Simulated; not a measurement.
# Relaxation around Bi on the O site in YScO₃

Bi on the O site in YScO₃, a crystal with space group Pnma: charge state −1, in a supercell of 80 atoms. The atoms were relaxed with PBEsol.

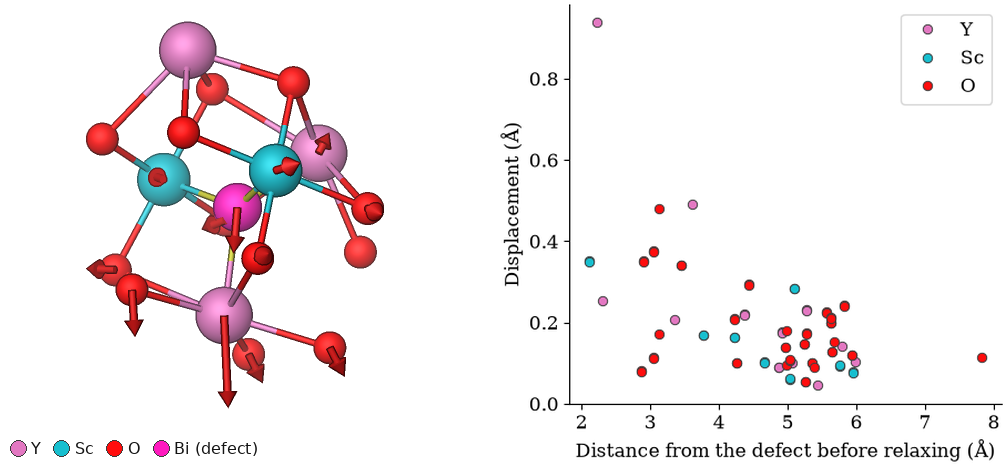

Left: the surroundings of the defect before relaxing, with arrows 2 times as long as the displacements. Right: how far each other atom moves.

The nearest neighbours of the Bi atom are two Sc and two Y. Their distance from it grows from 2.19 to 2.68 Å on average. Bi itself leaves the site's centre by 0.48 Å. The largest displacement of another atom is 0.94 Å; beyond 5.4 Å, half the shortest distance between a defect and its periodic image, no atom moves by more than 0.25 Å.

The run (relaxation of atoms, PBEsol, Y16Sc16BiO47, 80 atoms, charge -1, k-mesh 1×1×1, cutoff 420 eV) took 3.3 min on 4 threads of Arm Neoverse V2, shared host.
